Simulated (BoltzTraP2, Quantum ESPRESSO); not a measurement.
## MgS: deformation potentials from strained cells

What does a small strain do to the gap and valleys of MgS? The cell was relaxed beforehand at this level; its volume lies 0.9 % under that of the starting entry.

Main program and level: Quantum ESPRESSO 7.5; DFT PBEsol, scalar-relativistic, plane waves, GBRV ultrasoft pseudopotentials.

**1. The starting structure**

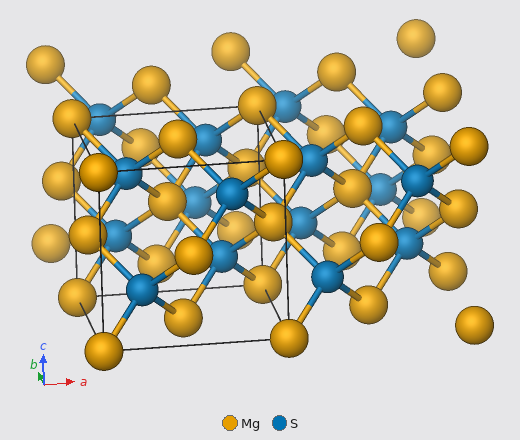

The cell as given, slightly off an axis (magnesium orange, sulfur blue). 2×2×1 cells are drawn. This picture shows the conventional cell, with its axes. Bonds to atoms that aren't drawn are left out. Some periodic images of atoms are drawn too.

**2. Ground state**

The self-consistent density of the unstrained cell, on which its band runs build.

scf.in

```
&control
   calculation = 'scf'
   prefix = 'x'
   outdir = './tmp'
   pseudo_dir = './pseudo'
   tprnfor = .true.
   tstress = .true.
/
&system
   ibrav = 0
   nat = 2
   ntyp = 2
   ecutwfc = 45.0
   ecutrho = 270.0
   occupations = 'fixed'
   nbnd = 10
/
&electrons
   conv_thr = 1.0d-12
   mixing_beta = 0.7
   electron_maxstep = 100
/
ATOMIC_SPECIES
 Mg     24.3050  Mg.upf
 S      32.0600  S.upf
CELL_PARAMETERS angstrom
     0.000000000    2.824188178    2.824188178
     2.824188178    0.000000000    2.824188178
     2.824188178    2.824188178    0.000000000
ATOMIC_POSITIONS crystal
 Mg     0.000000000   0.000000000   0.000000000
 S      0.750000000   0.750000000   0.750000000
K_POINTS automatic
 6 6 6 0 0 0
```

Started as:

```sh
$ OMP_NUM_THREADS=1 mpirun -n 4 pw.x -nk 4 -in scf.in > scf.out
```

The log of the run:

```text
Program PWSCF v.7.5

     This program is part of the open-source Quantum ESPRESSO suite
     for quantum simulation of materials; please cite
         "P. Giannozzi et al., J. Phys.:Condens. Matter 21 395502 (2009);
         "P. Giannozzi et al., J. Phys.:Condens. Matter 29 465901 (2017);
         "P. Giannozzi et al., J. Chem. Phys. 152 154105 (2020);
     in publications or presentations arising from this work. More details at

     Message from routine setup:
[...]
Total force =     0.000000     Total SCF correction =     0.000000

     Computing stress (Cartesian axis) and pressure

          total   stress  (Ry/bohr**3)                   (kbar)     P=        0.02
   0.00000017   0.00000000  -0.00000000            0.02        0.00       -0.00
  -0.00000000   0.00000017   0.00000000           -0.00        0.02        0.00
   0.00000000   0.00000000   0.00000017            0.00        0.00        0.02

     Writing all to output data dir ./tmp/x.save/ :
     XML data file, charge density, pseudopotentials, collected wavefunctions

   JOB DONE.
[key lines of the parts left out:]
!    total energy              =    -149.33469883 Ry
convergence has been achieved in  11 iterations
```

Run time: 3.2 s. Hardware: 4 MPI ranks of Arm Neoverse V2, shared host; peak memory 0.08 GiB; 12 s of CPU time.

This step gave:

```yaml
free_energy: -2031.8021 eV
energy_per_atom: -1015.9010 eV
volume_per_atom: 22.53 Å³
pressure: 0.002 GPa
gap_on_the_ground_state_mesh: 3.329 eV
```

At this level the gap is 3.33 eV on the k-mesh of the self-consistent run, which can miss the band edges.

**3. Effective masses**

Central differences along 13 directions give the curvature at each extremum. Two step lengths are used, which the caption names.

bands.in

```
&control
  verbosity = 'high'
   calculation = 'bands'
   prefix = 'x'
   outdir = './tmp'
   pseudo_dir = './pseudo'
/
&system
  nbnd = 16
   ibrav = 0
   nat = 2
   ntyp = 2
   ecutwfc = 45.0
   ecutrho = 270.0
   occupations = 'fixed'
/
&electrons
  diago_full_acc = .true.
  diago_thr_init = 1.0d-9
   conv_thr = 1.0d-12
   mixing_beta = 0.7
   electron_maxstep = 100
/
ATOMIC_SPECIES
 Mg     24.3050  Mg.upf
 S      32.0600  S.upf
CELL_PARAMETERS angstrom
     0.000000000    2.824188178    2.824188178
     2.824188178    0.000000000    2.824188178
     2.824188178    2.824188178    0.000000000
ATOMIC_POSITIONS crystal
 Mg     0.000000000   0.000000000   0.000000000
 S      0.750000000   0.750000000   0.750000000
K_POINTS crystal
 159
   0.000000000  0.000000000  0.000000000 1
   0.000000000  0.003595868  0.003595868 1
   0.003595868  0.000000000  0.003595868 1
   0.003595868  0.003595868  0.000000000 1
   0.002542663  0.002542663  0.005085325 1
  -0.002542663  0.002542663  0.000000000 1
   0.002542663  0.005085325  0.002542663 1
  -0.002542663  0.000000000  0.002542663 1
      [... 151 more points cut here ...]
```

Started as:

```sh
$ OMP_NUM_THREADS=1 mpirun -n 4 pw.x -nk 4 -in bands.in > bands.out
```

The log of the run:

```text
[banner, memory and clock lines left out]
Program PWSCF v.7.5

     Atomic positions and unit cell read from directory:
     ./tmp/x.save/

     Message from routine setup:
     using ibrav=0 with symmetry is DISCOURAGED, use correct ibrav instead

     G-vector sticks info

     bravais-lattice index     =            0
     lattice parameter (alat)  =       7.5476  a.u.
     unit-cell volume          =     304.0237 (a.u.)^3
     number of atoms/cell      =            2
     number of atomic types    =            2
     number of electrons       =        16.00
[...]
k = 0.0051-0.0000 0.0000 (  1471 PWs)   bands (ev):

   -70.4134 -37.3775 -37.3775 -37.3775  -8.2873   3.0034   3.0040   3.0040
[...]
k =-0.0000 0.0051 0.0000 (  1471 PWs)   bands (ev):

[...]
k = 0.0000-0.0000 0.0051 (  1471 PWs)   bands (ev):

[...]
[... levels at further points cut ...]
          k = 0.0110-0.0110-0.0110 (  1471 PWs)   bands (ev):

   -70.4134 -37.3775 -37.3775 -37.3775  -8.2859   2.9904   3.0033   3.0033
     6.3465  10.8618  10.8693  10.8693  13.7149  13.7149  16.6156  16.8074

     XML data file, pseudopotentials, collected wavefunctions
```

Wall time 15 s (4 MPI ranks); peak memory 0.08 GiB; 60 s of CPU time.

Numbers from this step:

```yaml
gap: 3.329 eV
least_direct_gap_at_the_extrema: 3.329 eV
```

Principal masses from central differences at 0.008 and 0.03 1/Å; none where several bands meet, where no mass tensor could be fitted or where the gap at the point is too small for a parabola; 0.04 and 0.08 1/Å away from Γ, where the plane-wave count jumps with k. Band extrema:

| band | point | k1 | k2 | k3 | valleys in the zone | degeneracy | E - E_VBM (eV) | direct gap there (eV) | m1 (m_e) | m2 (m_e) | m3 (m_e) | DOS mass of one valley (m_e) | conductivity mass (m_e) | non-parabolicity (1/eV) |
| --- | --- | --- | --- | --- | --- | --- | --- | --- | --- | --- | --- | --- | --- | --- |
| conduction | Γ | 0 | 0 | 0 | 1 | 1 | 3.329 | 3.329 | 0.25 | 0.25 | 0.25 | 0.25 | 0.25 | - |
| conduction | X | 0 | 0.5 | 0.5 | 3 | 1 | 3.704 | 4.758 | 0.383 | 0.383 | 0.6 | 0.445 | 0.435 | - |
| valence | Γ | 0 | 0 | 0 | 1 | 3 | 0 | 3.329 | - | - | - | - | - | - |

The refined gap is 3.329 eV, within a few meV of the value on the ground-state mesh. The valence top is threefold here, which spin–orbit coupling would split.

**4. Ground state of the strained cell: uniform, +1 %**

Uniform scaling of the cell gives the volume potentials and the stiffness against it.

The cell differs from the one that the last finished run ended in (a 3.994 → 4.034 Å, b 3.994 → 4.034 Å, c 3.994 → 4.034 Å).

scf.in, as its differences from that of step 2:

```diff
@@ -18,3 +18,3 @@
 &electrons
-   conv_thr = 1.0d-12
+   conv_thr = 1.0d-10
    mixing_beta = 0.7
@@ -26,5 +26,5 @@
 CELL_PARAMETERS angstrom
-     0.000000000    2.824188178    2.824188178
-     2.824188178    0.000000000    2.824188178
-     2.824188178    2.824188178    0.000000000
+     0.000000000    2.852430060    2.852430060
+     2.852430060    0.000000000    2.852430060
+     2.852430060    2.852430060    0.000000000
 ATOMIC_POSITIONS crystal
```

Started as:

```sh
$ OMP_NUM_THREADS=1 mpirun -n 4 pw.x -nk 4 -in scf.in > scf.out
```

The log of the run:

```text
[banner, memory and clock lines left out]
Program PWSCF v.7.5

     Message from routine setup:
     using ibrav=0 with symmetry is DISCOURAGED, use correct ibrav instead

     G-vector sticks info

     bravais-lattice index     =            0
     lattice parameter (alat)  =       7.6231  a.u.
     unit-cell volume          =     313.2360 (a.u.)^3
     number of atoms/cell      =            2
     number of atomic types    =            2
     number of electrons       =        16.00
[...]
atom    2 type  2   force =    -0.00000000    0.00000000    0.00000000

     Total force =     0.000000     Total SCF correction =     0.000000

     Computing stress (Cartesian axis) and pressure

          total   stress  (Ry/bohr**3)                   (kbar)     P=      -16.21
  -0.00011019  -0.00000000  -0.00000000          -16.21       -0.00       -0.00
  -0.00000000  -0.00011019  -0.00000000           -0.00      -16.21       -0.00
  -0.00000000  -0.00000000  -0.00011019           -0.00       -0.00      -16.21

     XML data file, charge density, pseudopotentials, collected wavefunctions
[key lines of the parts left out:]
!    total energy              =    -149.33420857 Ry
convergence has been achieved in   8 iterations
```

Run time: 2.8 s. Hardware: 4 MPI ranks; peak memory 0.37 GiB; 11 s of CPU time.

The run ends at a pressure of -1.62 GPa.

**5. Strained cell: uniform, +1 %**

The levels at the band extrema in this cell.

bands.in

```
&control
  verbosity = 'high'
   calculation = 'bands'
   prefix = 'x'
   outdir = './tmp'
   pseudo_dir = './pseudo'
/
&system
  nbnd = 16
   ibrav = 0
   nat = 2
   ntyp = 2
   ecutwfc = 45.0
   ecutrho = 270.0
   occupations = 'fixed'
/
&electrons
  diago_full_acc = .true.
  diago_thr_init = 1.0d-9
   conv_thr = 1.0d-10
   mixing_beta = 0.7
   electron_maxstep = 100
/
ATOMIC_SPECIES
 Mg     24.3050  Mg.upf
 S      32.0600  S.upf
CELL_PARAMETERS angstrom
     0.000000000    2.852430060    2.852430060
     2.852430060    0.000000000    2.852430060
     2.852430060    2.852430060    0.000000000
ATOMIC_POSITIONS crystal
 Mg     0.000000000   0.000000000   0.000000000
 S      0.750000000   0.750000000   0.750000000
K_POINTS crystal
 5
   0.000000000  0.000000000  0.000000000 1
   0.000000000  0.500000000  0.500000000 1
   0.500000000  0.000000000  0.500000000 1
   0.500000000  0.500000000  0.000000000 1
   0.000000000  0.000000000  0.000000000 1
```

Started as:

```sh
$ OMP_NUM_THREADS=1 mpirun -n 4 pw.x -nk 4 -in bands.in > bands.out
```

The log of the run:

```text
[banner, memory and clock lines left out]
Program PWSCF v.7.5

     Atomic positions and unit cell read from directory:
     ./tmp/x.save/

     Message from routine setup:
     using ibrav=0 with symmetry is DISCOURAGED, use correct ibrav instead

     G-vector sticks info

     bravais-lattice index     =            0
     lattice parameter (alat)  =       7.6231  a.u.
     unit-cell volume          =     313.2360 (a.u.)^3
     number of atoms/cell      =            2
     number of atomic types    =            2
     number of electrons       =        16.00
[...]
k = 0.7071 0.0000 0.0000 (  1588 PWs)   bands (ev):

   -70.7465 -37.7110 -37.7096 -37.7096  -7.5553  -0.0223   1.7450   1.7450
[...]
k = 0.0000 0.7071 0.0000 (  1588 PWs)   bands (ev):

[...]
k = 0.0000 0.0000 0.7071 (  1588 PWs)   bands (ev):

[...]
[... levels at further points cut ...]
          k = 0.0000 0.0000 0.0000 (  1639 PWs)   bands (ev):

   -70.7466 -37.7088 -37.7088 -37.7088  -8.4305   2.7631   2.7631   2.7631
     5.9484  10.5509  10.5509  10.5509  13.4242  13.4242  16.1384  16.3965

     XML data file, pseudopotentials, collected wavefunctions
```

Elapsed: 1.5 s, on 4 MPI ranks; peak memory 0.37 GiB.

From the highest filled level of the list; bands 1 to 8 are filled. Levels at the listed points:

| k1 | k2 | k3 | band 6 (eV) | band 7 (eV) | band 8 (eV) | band 9 (eV) | band 10 (eV) | band 11 (eV) |
| --- | --- | --- | --- | --- | --- | --- | --- | --- |
| 0 | 0 | 0 | 0 | 0 | 0 | 3.185 | 7.788 | 7.788 |
| 0 | 0.5 | 0.5 | -2.785 | -1.018 | -1.018 | 3.729 | 5.504 | 10.81 |
| 0.5 | 0 | 0.5 | -2.785 | -1.018 | -1.018 | 3.729 | 5.504 | 10.81 |
| 0.5 | 0.5 | 0 | -2.785 | -1.018 | -1.018 | 3.729 | 5.504 | 10.81 |
| 0 | 0 | 0 | 0 | 0 | 0 | 3.185 | 7.788 | 7.788 |

**6. Ground state of the strained cell: uniform, -1 %**

The opposite sign, so that central differences cancel the even orders.

The cell differs from the one that the last finished run ended in (a 4.034 → 3.954 Å, b 4.034 → 3.954 Å, c 4.034 → 3.954 Å).

scf.in, as its differences from that of step 4:

```diff
@@ -26,5 +26,5 @@
 CELL_PARAMETERS angstrom
-     0.000000000    2.852430060    2.852430060
-     2.852430060    0.000000000    2.852430060
-     2.852430060    2.852430060    0.000000000
+     0.000000000    2.795946296    2.795946296
+     2.795946296    0.000000000    2.795946296
+     2.795946296    2.795946296    0.000000000
 ATOMIC_POSITIONS crystal
```

Started as:

```sh
$ OMP_NUM_THREADS=1 mpirun -n 4 pw.x -nk 4 -in scf.in > scf.out
```

The log of the run:

```text
[banner, memory and clock lines left out]
Program PWSCF v.7.5

     Message from routine setup:
     using ibrav=0 with symmetry is DISCOURAGED, use correct ibrav instead

     G-vector sticks info

     bravais-lattice index     =            0
     lattice parameter (alat)  =       7.4721  a.u.
     unit-cell volume          =     294.9939 (a.u.)^3
     number of atoms/cell      =            2
     number of atomic types    =            2
     number of electrons       =        16.00
[...]
atom    2 type  2   force =     0.00000000    0.00000000    0.00000000

     Total force =     0.000000     Total SCF correction =     0.000000

     Computing stress (Cartesian axis) and pressure

          total   stress  (Ry/bohr**3)                   (kbar)     P=       18.62
   0.00012658  -0.00000000  -0.00000000           18.62       -0.00       -0.00
  -0.00000000   0.00012658  -0.00000000           -0.00       18.62       -0.00
  -0.00000000  -0.00000000   0.00012658           -0.00       -0.00       18.62

     XML data file, charge density, pseudopotentials, collected wavefunctions
[key lines of the parts left out:]
!    total energy              =    -149.33411059 Ry
convergence has been achieved in   8 iterations
```

The job ended after 2.4 s (4 MPI ranks; peak memory 0.37 GiB; 9.3 s of CPU time).

The run ends at a pressure of 1.86 GPa.

**7. Strained cell: uniform, -1 %**

bands.in, as its differences from that of step 5:

```diff
@@ -27,5 +27,5 @@
 CELL_PARAMETERS angstrom
-     0.000000000    2.852430060    2.852430060
-     2.852430060    0.000000000    2.852430060
-     2.852430060    2.852430060    0.000000000
+     0.000000000    2.795946296    2.795946296
+     2.795946296    0.000000000    2.795946296
+     2.795946296    2.795946296    0.000000000
 ATOMIC_POSITIONS crystal
```

Started as:

```sh
$ OMP_NUM_THREADS=1 mpirun -n 4 pw.x -nk 4 -in bands.in > bands.out
```

The log of the run:

```text
[banner, memory and clock lines left out]
Program PWSCF v.7.5

     Atomic positions and unit cell read from directory:
     ./tmp/x.save/

     Message from routine setup:
     using ibrav=0 with symmetry is DISCOURAGED, use correct ibrav instead

     G-vector sticks info

     bravais-lattice index     =            0
     lattice parameter (alat)  =       7.4721  a.u.
     unit-cell volume          =     294.9939 (a.u.)^3
     number of atoms/cell      =            2
     number of atomic types    =            2
     number of electrons       =        16.00
[...]
k = 0.7071 0.0000 0.0000 (  1524 PWs)   bands (ev):

   -70.0717 -37.0415 -37.0395 -37.0395  -7.1399   0.2988   2.1667   2.1667
[...]
k = 0.0000 0.7071 0.0000 (  1524 PWs)   bands (ev):

[...]
k = 0.0000 0.0000 0.7071 (  1524 PWs)   bands (ev):

[...]
[... levels at further points cut ...]
          k = 0.0000 0.0000 0.0000 (  1459 PWs)   bands (ev):

   -70.0719 -37.0382 -37.0382 -37.0382  -8.1392   3.2560   3.2560   3.2560
     6.7330  11.1914  11.1914  11.1914  14.0381  14.0381  17.1162  17.2258

     XML data file, pseudopotentials, collected wavefunctions
```

It took 1.3 s on 4 MPI ranks; peak memory 0.37 GiB.

From the highest filled level of the list; bands 1 to 8 are filled. Levels at the listed points:

| k1 | k2 | k3 | band 6 (eV) | band 7 (eV) | band 8 (eV) | band 9 (eV) | band 10 (eV) | band 11 (eV) |
| --- | --- | --- | --- | --- | --- | --- | --- | --- |
| 0 | 0 | 0 | 0 | 0 | 0 | 3.477 | 7.935 | 7.935 |
| 0 | 0.5 | 0.5 | -2.957 | -1.089 | -1.089 | 3.677 | 5.577 | 11.38 |
| 0.5 | 0 | 0.5 | -2.957 | -1.089 | -1.089 | 3.677 | 5.577 | 11.38 |
| 0.5 | 0.5 | 0 | -2.957 | -1.089 | -1.089 | 3.677 | 5.577 | 11.38 |
| 0 | 0 | 0 | 0 | 0 | 0 | 3.477 | 7.935 | 7.935 |

**8. Ground state of the strained cell: along z, +1 %**

A stretch along z lowers the symmetry: it can split degenerate edges and shift valleys on the z axis against those on x and y.

The cell differs from the one that the last finished run ended in (a 3.954 → 4.014 Å, b 3.954 → 4.014 Å, c 3.954 → 3.994 Å, γ 60.0 → 59.7°).

scf.in, as its differences from that of step 6:

```diff
@@ -26,5 +26,5 @@
 CELL_PARAMETERS angstrom
-     0.000000000    2.795946296    2.795946296
-     2.795946296    0.000000000    2.795946296
-     2.795946296    2.795946296    0.000000000
+     0.000000000    2.824188178    2.852430060
+     2.824188178    0.000000000    2.852430060
+     2.824188178    2.824188178    0.000000000
 ATOMIC_POSITIONS crystal
```

Started as:

```sh
$ OMP_NUM_THREADS=1 mpirun -n 4 pw.x -nk 4 -in scf.in > scf.out
```

The log of the run:

```text
[banner, memory and clock lines left out]
Program PWSCF v.7.5

     Message from routine setup:
     using ibrav=0 with symmetry is DISCOURAGED, use correct ibrav instead

     G-vector sticks info

     bravais-lattice index     =            0
     lattice parameter (alat)  =       7.5854  a.u.
     unit-cell volume          =     307.0640 (a.u.)^3
     number of atoms/cell      =            2
     number of atomic types    =            2
     number of electrons       =        16.00
[...]
atom    2 type  2   force =     0.00000000   -0.00000000    0.00000000

     Total force =     0.000000     Total SCF correction =     0.000000

     Computing stress (Cartesian axis) and pressure

          total   stress  (Ry/bohr**3)                   (kbar)     P=       -5.61
  -0.00003349  -0.00000000  -0.00000000           -4.93       -0.00       -0.00
   0.00000000  -0.00003349   0.00000000            0.00       -4.93        0.00
   0.00000000   0.00000000  -0.00004752            0.00        0.00       -6.99

     XML data file, charge density, pseudopotentials, collected wavefunctions
[key lines of the parts left out:]
!    total energy              =    -149.33463745 Ry
convergence has been achieved in   8 iterations
```

Elapsed: 3.8 s, on 4 MPI ranks; peak memory 0.37 GiB; 15 s of CPU time.

The run ends at a pressure of -0.56 GPa.

**9. Strained cell: along z, +1 %**

bands.in, as its differences from that of step 7:

```diff
@@ -27,5 +27,5 @@
 CELL_PARAMETERS angstrom
-     0.000000000    2.795946296    2.795946296
-     2.795946296    0.000000000    2.795946296
-     2.795946296    2.795946296    0.000000000
+     0.000000000    2.824188178    2.852430060
+     2.824188178    0.000000000    2.852430060
+     2.824188178    2.824188178    0.000000000
 ATOMIC_POSITIONS crystal
```

Started as:

```sh
$ OMP_NUM_THREADS=1 mpirun -n 4 pw.x -nk 4 -in bands.in > bands.out
```

The log of the run:

```text
[banner, memory and clock lines left out]
Program PWSCF v.7.5

     Atomic positions and unit cell read from directory:
     ./tmp/x.save/

     Message from routine setup:
     using ibrav=0 with symmetry is DISCOURAGED, use correct ibrav instead

     G-vector sticks info

     bravais-lattice index     =            0
     lattice parameter (alat)  =       7.5854  a.u.
     unit-cell volume          =     307.0640 (a.u.)^3
     number of atoms/cell      =            2
     number of atomic types    =            2
     number of electrons       =        16.00
[...]
k = 0.7107 0.0000 0.0000 (  1588 PWs)   bands (ev):

   -70.5251 -37.4920 -37.4904 -37.4885  -7.4149   0.0975   1.8638   1.8684
[...]
k = 0.0000 0.7107 0.0000 (  1588 PWs)   bands (ev):

[...]
k = 0.0000 0.0000 0.7036 (  1572 PWs)   bands (ev):

[...]
[... levels at further points cut ...]
          k = 0.0000 0.0000 0.0000 (  1511 PWs)   bands (ev):

   -70.5252 -37.4893 -37.4893 -37.4875  -8.3353   2.9055   2.9320   2.9320
     6.2031  10.7544  10.7638  10.7638  13.5409  13.7074  16.4595  16.5059

     XML data file, pseudopotentials, collected wavefunctions
```

It took 1.5 s on 4 MPI ranks; peak memory 0.37 GiB; 5.8 s of CPU time.

From the highest filled level of the list; bands 1 to 8 are filled. Levels at the listed points:

| k1 | k2 | k3 | band 6 (eV) | band 7 (eV) | band 8 (eV) | band 9 (eV) | band 10 (eV) | band 11 (eV) |
| --- | --- | --- | --- | --- | --- | --- | --- | --- |
| 0 | 0 | 0 | -0.0265 | 0 | 0 | 3.271 | 7.822 | 7.832 |
| 0 | 0.5 | 0.5 | -2.834 | -1.068 | -1.064 | 3.697 | 5.497 | 11.02 |
| 0.5 | 0 | 0.5 | -2.834 | -1.068 | -1.064 | 3.697 | 5.497 | 11.02 |
| 0.5 | 0.5 | 0 | -2.881 | -1.019 | -1.019 | 3.719 | 5.569 | 10.91 |
| 0 | 0 | 0 | -0.0265 | 0 | 0 | 3.271 | 7.822 | 7.832 |

(Part 1 of 2 ends here.)

[Launcher and loader lines and one remark on files are left out of these logs.]

[Logs are printed without paths, hosts, clocks, repeated set-up lines and the standing remarks that a program may print on its own settings, such as how far it seeks lower states.]

[Hosts, paths, dates, database ids (printed as entryN), source tags and the programs' standing remarks are cut or masked in the printed files.]
